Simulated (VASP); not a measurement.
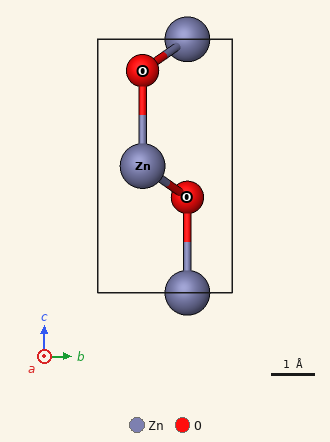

*The input geometry (ball-and-stick view of the cell of the calculation, along the a axis). An atom can appear more than once, as a periodic image.*

Near neighbours in the periodic cell (some may lie outside the picture): Zn has 4 O at 2.23 to 2.24 Å; O has 4 Zn at 2.23 to 2.24 Å.

Geometry relaxation, with input and output: ZnO (part 1 of 5)

The run: geometry relaxation of ZnO (P6₃mc, 4 atoms in the cell). Method and program: Kohn-Sham DFT of a periodic cell, PBE, VASP PAW PBE potentials, recommended, no spin polarisation (VASP 6.6.1).

The structure derives from a Materials Project entry. It belongs to a series of runs on one base structure; here: Hg -> Zn, S -> O on all its sites, cell and atoms relaxed.

### OSZICAR
```
N       E                     dE             d eps       ncg     rms          rms(c)
DAV:   1     0.299794156370E+03    0.29979E+03   -0.20077E+04   924   0.231E+03
DAV:   2     0.187804123595E+02   -0.28101E+03   -0.26984E+03  1010   0.447E+02
DAV:   3    -0.190317306550E+02   -0.37812E+02   -0.37347E+02  1100   0.158E+02
DAV:   4    -0.199214474327E+02   -0.88972E+00   -0.88878E+00  1002   0.274E+01
DAV:   5    -0.199292737488E+02   -0.78263E-02   -0.78258E-02  1056   0.244E+00    0.116E+01
RMM:   6    -0.165141703827E+02    0.34151E+01   -0.16548E+01   924   0.228E+01    0.768E+00
RMM:   7    -0.163037323574E+02    0.21044E+00   -0.18669E+00   935   0.125E+01    0.301E+00
RMM:   8    -0.162551326199E+02    0.48600E-01   -0.36568E-01   924   0.388E+00    0.162E+00
RMM:   9    -0.162559872796E+02   -0.85466E-03   -0.11250E-01   929   0.339E+00    0.516E-01
RMM:  10    -0.162553318467E+02    0.65543E-03   -0.51615E-02   978   0.109E+00    0.153E-01
RMM:  11    -0.162574057388E+02   -0.20739E-02   -0.90973E-03   924   0.875E-01    0.235E-01
RMM:  12    -0.162556389660E+02    0.17668E-02   -0.28252E-03   931   0.476E-01    0.750E-02
RMM:  13    -0.162556930927E+02   -0.54127E-04   -0.17203E-03   925   0.195E-01    0.528E-02
RMM:  14    -0.162556565465E+02    0.36546E-04   -0.16994E-04   924   0.797E-02    0.120E-02
RMM:  15    -0.162556573803E+02   -0.83379E-06   -0.38991E-05   907   0.428E-02    0.343E-03
RMM:  16    -0.162556586552E+02   -0.12749E-05   -0.10432E-05   685   0.185E-02    0.611E-03
RMM:  17    -0.162556579795E+02    0.67573E-06   -0.11229E-06   566   0.791E-03
   1 F= -.16255658E+02 E0= -.16255344E+02  d E =-.162557E+02
       N       E                     dE             d eps       ncg     rms          rms(c)
DAV:   1    -0.801837434834E+02   -0.63928E+02   -0.67259E+02  1210   0.333E+02    0.745E+01
RMM:   2    -0.946160476285E+01    0.70722E+02   -0.45620E+02  1141   0.380E+02    0.476E+01
RMM:   3     0.281846776469E+02    0.37646E+02   -0.17911E+01  1037   0.116E+02    0.165E+01
RMM:   4     0.426507252773E+02    0.14466E+02   -0.17935E+00  1135   0.343E+01    0.940E+00
RMM:   5     0.453059132741E+02    0.26552E+01   -0.17240E+00  1112   0.263E+01    0.247E+00
RMM:   6     0.452044408122E+02   -0.10147E+00   -0.14007E+00  1162   0.834E+00    0.173E+00
RMM:   7     0.451460146791E+02   -0.58426E-01   -0.54478E-01  1301   0.329E+00    0.979E-01
RMM:   8     0.451351254055E+02   -0.10889E-01   -0.12264E-01  1247   0.209E+00    0.387E-01
RMM:   9     0.451363457611E+02    0.12204E-02   -0.66413E-03  1258   0.131E+00    0.276E-01
RMM:  10     0.451418156812E+02    0.54699E-02    0.52357E-02  1301   0.811E-01    0.362E-01
RMM:  11     0.451490973151E+02    0.72816E-02    0.64618E-02  1313   0.642E-01    0.559E-01
RMM:  12     0.451496732439E+02    0.57593E-03    0.19295E-02  1251   0.617E-01    0.302E-01
RMM:  13     0.451549259983E+02    0.52528E-02    0.55933E-02  1268   0.529E-01    0.226E-01
RMM:  14     0.451579817669E+02    0.30558E-02    0.28501E-02  1331   0.471E-01    0.202E-01
RMM:  15     0.451629575673E+02    0.49758E-02    0.49526E-02  1209   0.427E-01    0.297E-01
RMM:  16     0.451660071976E+02    0.30496E-02    0.28717E-02  1231   0.429E-01    0.317E-01
RMM:  17     0.451706152740E+02    0.46081E-02    0.44069E-02  1254   0.424E-01    0.364E-01
RMM:  18     0.451733814195E+02    0.27661E-02    0.27369E-02  1170   0.406E-01    0.373E-01
RMM:  19     0.451774733173E+02    0.40919E-02    0.39493E-02   962   0.392E-01    0.445E-01
RMM:  20     0.451793885168E+02    0.19152E-02    0.22074E-02  1492   0.436E-01    0.313E-01
RMM:  21     0.451822105708E+02    0.28221E-02    0.30245E-02  1373   0.401E-01    0.237E-01
RMM:  22     0.451845512742E+02    0.23407E-02    0.23590E-02   829   0.366E-01    0.248E-01
RMM:  23     0.451871586351E+02    0.26074E-02    0.26330E-02   846   0.352E-01    0.261E-01
RMM:  24     0.451891154939E+02    0.19569E-02    0.20800E-02  1459   0.386E-01    0.237E-01
RMM:  25     0.451913222587E+02    0.22068E-02    0.22281E-02  1020   0.341E-01    0.243E-01
RMM:  26     0.451934434154E+02    0.21212E-02    0.21089E-02   865   0.330E-01    0.268E-01
RMM:  27     0.451951999946E+02    0.17566E-02    0.18834E-02  1280   0.335E-01    0.276E-01
RMM:  28     0.451972531805E+02    0.20532E-02    0.20446E-02   839   0.311E-01    0.302E-01
RMM:  29     0.451989409974E+02    0.16878E-02    0.16779E-02   823   0.302E-01    0.324E-01
RMM:  30     0.452005338501E+02    0.15929E-02    0.16623E-02   861   0.297E-01    0.318E-01
RMM:  31     0.452018894554E+02    0.13556E-02    0.13695E-02  1499   0.308E-01    0.254E-01
RMM:  32     0.452034923839E+02    0.16029E-02    0.16334E-02   883   0.271E-01    0.251E-01
RMM:  33     0.452046096223E+02    0.11172E-02    0.12195E-02  1017   0.272E-01    0.265E-01
RMM:  34     0.452059714509E+02    0.13618E-02    0.14125E-02   985   0.263E-01    0.290E-01
RMM:  35     0.452070638383E+02    0.10924E-02    0.10872E-02   809   0.249E-01    0.304E-01
RMM:  36     0.452082554752E+02    0.11916E-02    0.12155E-02   830   0.243E-01    0.314E-01
RMM:  37     0.452092266776E+02    0.97120E-03    0.96712E-03   786   0.235E-01    0.327E-01
RMM:  38     0.452103564845E+02    0.11298E-02    0.10644E-02   793   0.229E-01    0.339E-01
RMM:  39     0.452112830117E+02    0.92653E-03    0.85703E-03   953   0.223E-01    0.343E-01
RMM:  40     0.452122397477E+02    0.95674E-03    0.92852E-03   828   0.217E-01    0.362E-01
RMM:  41     0.452129632952E+02    0.72355E-03    0.73832E-03   834   0.209E-01    0.359E-01
RMM:  42     0.452137319573E+02    0.76866E-03    0.80105E-03   796   0.202E-01    0.362E-01
RMM:  43     0.452143773152E+02    0.64536E-03    0.64907E-03   820   0.197E-01    0.377E-01
RMM:  44     0.452151200587E+02    0.74274E-03    0.69497E-03   846   0.193E-01    0.377E-01
RMM:  45     0.452158663874E+02    0.74633E-03    0.59773E-03  1153   0.196E-01    0.375E-01
RMM:  46     0.452164753431E+02    0.60896E-03    0.60814E-03   843   0.181E-01    0.382E-01
RMM:  47     0.452169795813E+02    0.50424E-03    0.51401E-03   823   0.174E-01    0.380E-01
RMM:  48     0.452174109581E+02    0.43138E-03    0.51182E-03   990   0.181E-01    0.404E-01
RMM:  49     0.452178276193E+02    0.41666E-03    0.43373E-03   886   0.167E-01    0.406E-01
RMM:  50     0.452182547805E+02    0.42716E-03    0.42087E-03   732   0.161E-01    0.410E-01
RMM:  51     0.452187992359E+02    0.54446E-03    0.53966E-03   719   0.152E-01    0.428E-01
RMM:  52     0.452193716578E+02    0.57242E-03    0.39881E-03   940   0.157E-01    0.430E-01
RMM:  53     0.452197699344E+02    0.39828E-03    0.33755E-03   864   0.148E-01    0.445E-01
RMM:  54     0.452201534518E+02    0.38352E-03    0.34897E-03   798   0.141E-01    0.450E-01
RMM:  55     0.452203954955E+02    0.24204E-03    0.26889E-03   817   0.136E-01    0.452E-01
RMM:  56     0.452207076755E+02    0.31218E-03    0.30837E-03   713   0.131E-01    0.459E-01
RMM:  57     0.452208843452E+02    0.17667E-03    0.22442E-03  1180   0.143E-01    0.419E-01
RMM:  58     0.452210400733E+02    0.15573E-03    0.24920E-03   816   0.130E-01    0.428E-01
RMM:  59     0.452212306685E+02    0.19060E-03    0.18901E-03   756   0.120E-01    0.434E-01
RMM:  60     0.452215838064E+02    0.35314E-03    0.27891E-03   889   0.122E-01    0.428E-01
RMM:  61     0.452217451577E+02    0.16135E-03    0.15992E-03   818   0.114E-01    0.432E-01
RMM:  62     0.452221598371E+02    0.41468E-03    0.22474E-03  1021   0.124E-01    0.424E-01
RMM:  63     0.452222401529E+02    0.80316E-04    0.12428E-03   824   0.113E-01    0.432E-01
RMM:  64     0.452224696629E+02    0.22951E-03    0.20138E-03   759   0.107E-01    0.436E-01
RMM:  65     0.452225672563E+02    0.97593E-04    0.10463E-03   763   0.103E-01    0.439E-01
RMM:  66     0.452227439585E+02    0.17670E-03    0.17496E-03   654   0.977E-02    0.444E-01
RMM:  67     0.452230267938E+02    0.28284E-03    0.10830E-03  1237   0.119E-01    0.413E-01
RMM:  68     0.452231267392E+02    0.99945E-04    0.13452E-03   833   0.988E-02    0.416E-01
RMM:  69     0.452232300869E+02    0.10335E-03    0.10215E-03   740   0.934E-02    0.419E-01
RMM:  70     0.452232874580E+02    0.57371E-04    0.11128E-03   763   0.911E-02    0.424E-01
RMM:  71     0.452233630937E+02    0.75636E-04    0.83899E-04   749   0.862E-02    0.431E-01
RMM:  72     0.452239269576E+02    0.56386E-03    0.13730E-03  1463   0.136E-01    0.389E-01
RMM:  73     0.452240391042E+02    0.11215E-03    0.54945E-04   824   0.100E-01    0.384E-01
RMM:  74     0.452242873656E+02    0.24826E-03    0.14715E-03  1030   0.110E-01    0.373E-01
RMM:  75     0.452245022589E+02    0.21489E-03    0.26463E-04  1174   0.123E-01    0.349E-01
RMM:  76     0.452247549281E+02    0.25267E-03    0.14839E-03   990   0.114E-01    0.341E-01
RMM:  77     0.452248304153E+02    0.75487E-04    0.14471E-04  1240   0.127E-01    0.303E-01
RMM:  78     0.452248181142E+02   -0.12301E-04    0.82000E-04  1109   0.105E-01    0.315E-01
RMM:  79     0.452246765494E+02   -0.14156E-03    0.38189E-04  1274   0.984E-02    0.330E-01
RMM:  80     0.452247123457E+02    0.35796E-04    0.96911E-04   827   0.786E-02    0.340E-01
RMM:  81     0.452247921915E+02    0.79846E-04    0.43897E-04   782   0.745E-02    0.339E-01
RMM:  82     0.452252566451E+02    0.46445E-03    0.16678E-03  1467   0.133E-01    0.301E-01
RMM:  83     0.452252533559E+02   -0.32892E-05    0.48850E-05   814   0.890E-02    0.301E-01
RMM:  84     0.452254107962E+02    0.15744E-03    0.15683E-03   975   0.853E-02    0.320E-01
RMM:  85     0.452254255256E+02    0.14729E-04    0.11125E-04   852   0.779E-02    0.322E-01
RMM:  86     0.452254569554E+02    0.31430E-04    0.10610E-03   872   0.738E-02    0.337E-01
RMM:  87     0.452256008529E+02    0.14390E-03    0.47919E-04  1098   0.961E-02    0.308E-01
RMM:  88     0.452256351956E+02    0.34343E-04    0.77961E-04   874   0.740E-02    0.313E-01
RMM:  89     0.452256371233E+02    0.19278E-05    0.42305E-04   833   0.693E-02    0.316E-01
RMM:  90     0.452258125483E+02    0.17543E-03    0.86029E-04   843   0.763E-02    0.309E-01
RMM:  91     0.452258520583E+02    0.39510E-04    0.34695E-04   831   0.699E-02    0.311E-01
RMM:  92     0.452260939364E+02    0.24188E-03    0.10181E-03  1229   0.982E-02    0.291E-01
RMM:  93     0.452260946998E+02    0.76339E-06    0.88607E-05   817   0.739E-02    0.292E-01
RMM:  94     0.452261655551E+02    0.70855E-04    0.94533E-04   795   0.681E-02    0.298E-01
RMM:  95     0.452262872696E+02    0.12171E-03    0.28341E-04   881   0.785E-02    0.291E-01
RMM:  96     0.452263581824E+02    0.70913E-04    0.69200E-04   868   0.711E-02    0.293E-01
RMM:  97     0.452266920736E+02    0.33389E-03    0.61058E-04  1485   0.152E-01    0.252E-01
RMM:  98     0.452266971145E+02    0.50409E-05    0.98690E-05   890   0.939E-02    0.256E-01
RMM:  99     0.452268021139E+02    0.10500E-03    0.95448E-04   854   0.888E-02    0.258E-01
RMM: 100     0.452268867529E+02    0.84639E-04    0.18675E-04  1225   0.106E-01
   2 F= 0.45226887E+02 E0= 0.45230240E+02  d E =0.614825E+02
       N       E                     dE             d eps       ncg     rms          rms(c)
DAV:   1    -0.779360379760E+02   -0.12316E+03   -0.12674E+03  1278   0.230E+02    0.481E+01
RMM:   2    -0.254158915583E+02    0.52520E+02   -0.13934E+02   926   0.116E+02    0.349E+01
RMM:   3    -0.176703352736E+02    0.77456E+01   -0.36193E+01   924   0.669E+01    0.315E+01
RMM:   4    -0.161331558158E+02    0.15372E+01   -0.30877E+00   959   0.182E+01    0.861E+00
RMM:   5    -0.149892944397E+02    0.11439E+01   -0.11365E+01   954   0.338E+01    0.439E+00
RMM:   6    -0.152211121689E+02   -0.23182E+00   -0.79572E-01   949   0.107E+01    0.100E+00
RMM:   7    -0.154574804281E+02   -0.23637E+00   -0.22620E+00   986   0.245E+00    0.934E-01
RMM:   8    -0.154754458986E+02   -0.17965E-01   -0.14108E-01   957   0.927E-01    0.681E-01
RMM:   9    -0.154662780551E+02    0.91678E-02   -0.23809E-02   939   0.163E+00    0.107E+00
RMM:  10    -0.154652467747E+02    0.10313E-02   -0.33382E-03   952   0.474E-01    0.889E-01
RMM:  11    -0.154644965295E+02    0.75025E-03   -0.13449E-03   954   0.267E-01    0.680E-01
RMM:  12    -0.154631460154E+02    0.13505E-02   -0.34562E-03   990   0.553E-01    0.224E-01
RMM:  13    -0.154630398798E+02    0.10614E-03   -0.79003E-04   949   0.174E-01    0.275E-01
RMM:  14    -0.154629110643E+02    0.12882E-03   -0.96608E-04   952   0.264E-01    0.120E-01
RMM:  15    -0.154629354726E+02   -0.24408E-04   -0.52776E-04   956   0.760E-02    0.239E-02
RMM:  16    -0.154629613577E+02   -0.25885E-04   -0.35346E-04   956   0.515E-02    0.838E-03
RMM:  17    -0.154629797368E+02   -0.18379E-04   -0.24741E-04   664   0.276E-02    0.629E-03
RMM:  18    -0.154630187703E+02   -0.39034E-04   -0.44961E-04   570   0.187E-02    0.174E-03
RMM:  19    -0.154630331193E+02   -0.14349E-04   -0.20077E-04   351   0.154E-02    0.248E-03
RMM:  20    -0.154630590722E+02   -0.25953E-04   -0.31578E-04   508   0.156E-02    0.678E-04
RMM:  21    -0.154630794312E+02   -0.20359E-04   -0.25798E-04   282   0.137E-02    0.610E-04
RMM:  22    -0.154630928578E+02   -0.13427E-04   -0.18733E-04   232   0.133E-02    0.885E-04
RMM:  23    -0.154631194034E+02   -0.26546E-04   -0.31862E-04   251   0.134E-02    0.390E-04
RMM:  24    -0.154631293144E+02   -0.99111E-05   -0.14898E-04   209   0.128E-02    0.269E-04
RMM:  25    -0.154631506055E+02   -0.21291E-04   -0.26398E-04   223   0.128E-02    0.165E-04
RMM:  26    -0.154631635853E+02   -0.12980E-04   -0.17764E-04   187   0.123E-02    0.150E-04
RMM:  27    -0.154631774023E+02   -0.13817E-04   -0.18696E-04   181   0.121E-02    0.194E-04
RMM:  28    -0.154631938520E+02   -0.16450E-04   -0.21113E-04   234   0.120E-02    0.188E-04
RMM:  29    -0.154632047413E+02   -0.10889E-04   -0.15527E-04   176   0.116E-02    0.337E-04
RMM:  30    -0.154632189452E+02   -0.14204E-04   -0.18721E-04   166   0.114E-02    0.289E-04
RMM:  31    -0.154632309494E+02   -0.12004E-04   -0.16457E-04   201   0.112E-02    0.485E-04
RMM:  32    -0.154632408976E+02   -0.99482E-05   -0.14293E-04   161   0.109E-02    0.425E-04
RMM:  33    -0.154632558690E+02   -0.14971E-04   -0.19291E-04   161   0.107E-02    0.579E-04
RMM:  34    -0.154632653891E+02   -0.95201E-05   -0.13603E-04   161   0.103E-02    0.522E-04
RMM:  35    -0.154632770703E+02   -0.11681E-04   -0.15830E-04   177   0.104E-02    0.672E-04
RMM:  36    -0.154632905855E+02   -0.13515E-04   -0.17512E-04   153   0.102E-02    0.646E-04
RMM:  37    -0.154632996578E+02   -0.90723E-05   -0.13013E-04   152   0.990E-03    0.754E-04
RMM:  38    -0.154633096379E+02   -0.99801E-05   -0.13808E-04   150   0.974E-03    0.712E-04
RMM:  39    -0.154633175551E+02   -0.79172E-05   -0.11709E-04   149   0.956E-03    0.833E-04
RMM:  40    -0.154633261505E+02   -0.85954E-05   -0.12305E-04   149   0.949E-03    0.793E-04
RMM:  41    -0.154633345701E+02   -0.84196E-05   -0.12079E-04   147   0.931E-03    0.900E-04
RMM:  42    -0.154633414776E+02   -0.69074E-05   -0.10485E-04   147   0.922E-03    0.860E-04
RMM:  43    -0.154633500164E+02   -0.85388E-05   -0.12082E-04   150   0.908E-03    0.964E-04
RMM:  44    -0.154633561337E+02   -0.61173E-05   -0.95665E-05   147   0.896E-03    0.927E-04
RMM:  45    -0.154633637945E+02   -0.76608E-05   -0.11090E-04   147   0.885E-03    0.102E-03
RMM:  46    -0.154633701410E+02   -0.63465E-05   -0.96833E-05   146   0.874E-03    0.992E-04
RMM:  47    -0.154633766089E+02   -0.64678E-05   -0.97796E-05   146   0.863E-03    0.107E-03
RMM:  48    -0.154633831112E+02   -0.65023E-05   -0.97372E-05   144   0.853E-03    0.103E-03
RMM:  49    -0.154633888690E+02   -0.57577E-05   -0.89526E-05   144   0.841E-03    0.111E-03
RMM:  50    -0.154633957424E+02   -0.68735E-05   -0.10008E-04   142   0.833E-03    0.110E-03
RMM:  51    -0.154634021397E+02   -0.63972E-05   -0.94378E-05   143   0.801E-03    0.117E-03
RMM:  52    -0.154634071922E+02   -0.50525E-05   -0.80693E-05   141   0.810E-03    0.114E-03
RMM:  53    -0.154634163366E+02   -0.91444E-05   -0.12125E-04   139   0.798E-03    0.124E-03
RMM:  54    -0.154634208881E+02   -0.45516E-05   -0.74316E-05   142   0.781E-03    0.121E-03
RMM:  55    -0.154634266348E+02   -0.57466E-05   -0.85972E-05   137   0.767E-03    0.127E-03
RMM:  56    -0.154634311468E+02   -0.45120E-05   -0.73005E-05   137   0.757E-03    0.125E-03
RMM:  57    -0.154634359518E+02   -0.48051E-05   -0.75654E-05   135   0.751E-03    0.132E-03
RMM:  58    -0.154634407215E+02   -0.47697E-05   -0.74731E-05   135   0.742E-03    0.131E-03
RMM:  59    -0.154634449930E+02   -0.42715E-05   -0.69384E-05   136   0.735E-03    0.137E-03
RMM:  60    -0.154634495660E+02   -0.45730E-05   -0.71940E-05   135   0.727E-03    0.136E-03
RMM:  61    -0.154634536890E+02   -0.41230E-05   -0.67023E-05   133   0.718E-03    0.142E-03
RMM:  62    -0.154634577465E+02   -0.40575E-05   -0.65953E-05   132   0.712E-03    0.141E-03
RMM:  63    -0.154634619301E+02   -0.41836E-05   -0.66818E-05   135   0.703E-03    0.146E-03
RMM:  64    -0.154634656088E+02   -0.36787E-05   -0.61332E-05   134   0.699E-03    0.143E-03
RMM:  65    -0.154634696675E+02   -0.40588E-05   -0.64808E-05   154   0.694E-03    0.147E-03
RMM:  66    -0.154634731970E+02   -0.35295E-05   -0.59088E-05   136   0.679E-03    0.147E-03
RMM:  67    -0.154634774267E+02   -0.42297E-05   -0.65785E-05   129   0.671E-03    0.150E-03
RMM:  68    -0.154634813961E+02   -0.39693E-05   -0.62446E-05   133   0.648E-03    0.151E-03
RMM:  69    -0.154634846521E+02   -0.32560E-05   -0.55203E-05   131   0.656E-03    0.154E-03
RMM:  70    -0.154634901714E+02   -0.55193E-05   -0.77495E-05   131   0.646E-03    0.154E-03
RMM:  71    -0.154634932712E+02   -0.30999E-05   -0.52701E-05   130   0.632E-03    0.158E-03
RMM:  72    -0.154634967407E+02   -0.34695E-05   -0.56110E-05   130   0.624E-03    0.161E-03
RMM:  73    -0.154634998324E+02   -0.30917E-05   -0.51958E-05   130   0.616E-03    0.166E-03
RMM:  74    -0.154635028219E+02   -0.29894E-05   -0.50617E-05   130   0.614E-03    0.166E-03
RMM:  75    -0.154635060062E+02   -0.31844E-05   -0.52253E-05   130   0.607E-03    0.170E-03
RMM:  76    -0.154635087799E+02   -0.27737E-05   -0.47805E-05   134   0.603E-03    0.169E-03
RMM:  77    -0.154635118057E+02   -0.30258E-05   -0.50030E-05   140   0.598E-03    0.174E-03
RMM:  78    -0.154635145341E+02   -0.27284E-05   -0.46722E-05   131   0.588E-03    0.173E-03
RMM:  79    -0.154635172681E+02   -0.27340E-05   -0.46521E-05   129   0.583E-03    0.176E-03
RMM:  80    -0.154635200229E+02   -0.27548E-05   -0.46413E-05   128   0.577E-03    0.175E-03
RMM:  81    -0.154635225721E+02   -0.25492E-05   -0.44069E-05   126   0.572E-03    0.179E-03
RMM:  82    -0.154635252411E+02   -0.26690E-05   -0.45007E-05   133   0.577E-03    0.179E-03
RMM:  83    -0.154635277072E+02   -0.24661E-05   -0.42743E-05   151   0.609E-03    0.175E-03
RMM:  84    -0.154635305131E+02   -0.28059E-05   -0.45801E-05   136   0.609E-03    0.171E-03
RMM:  85    -0.154635332494E+02   -0.27363E-05   -0.44712E-05   343   0.665E-03    0.144E-03
RMM:  86    -0.154635354831E+02   -0.22337E-05   -0.39460E-05   132   0.558E-03    0.145E-03
RMM:  87    -0.154635392039E+02   -0.37208E-05   -0.54105E-05   169   0.561E-03    0.141E-03
RMM:  88    -0.154635413586E+02   -0.21547E-05   -0.38001E-05   135   0.541E-03    0.141E-03
RMM:  89    -0.154635437711E+02   -0.24125E-05   -0.40365E-05   132   0.531E-03    0.142E-03
RMM:  90    -0.154635459206E+02   -0.21495E-05   -0.37465E-05   127   0.525E-03    0.141E-03
RMM:  91    -0.154635480502E+02   -0.21296E-05   -0.37039E-05   122   0.520E-03    0.143E-03
RMM:  92    -0.154635502449E+02   -0.21947E-05   -0.37531E-05   245   0.584E-03    0.118E-03
RMM:  93    -0.154635522474E+02   -0.20025E-05   -0.35266E-05   131   0.537E-03    0.122E-03
RMM:  94    -0.154635543640E+02   -0.21166E-05   -0.36148E-05   124   0.528E-03    0.125E-03
RMM:  95    -0.154635563310E+02   -0.19670E-05   -0.34424E-05   125   0.518E-03    0.131E-03
RMM:  96    -0.154635582779E+02   -0.19470E-05   -0.34010E-05   122   0.516E-03    0.132E-03
RMM:  97    -0.154635602498E+02   -0.19719E-05   -0.34083E-05   120   0.509E-03    0.133E-03
RMM:  98    -0.154635620786E+02   -0.18288E-05   -0.32414E-05   119   0.507E-03    0.132E-03
RMM:  99    -0.154635639998E+02   -0.19212E-05   -0.33106E-05   121   0.503E-03    0.136E-03
RMM: 100    -0.154635657837E+02   -0.17838E-05   -0.31500E-05   123   0.495E-03
```

Time and hardware: the PBE cell relaxation behind this (4 atoms in its input) took 7.2 min of wall time on one MPI rank of AMD EPYC 9R45 (Zen 5). Launch command: `mpirun -np 1 vasp_std > vasp.out`. The host was shared, so the time is rough.
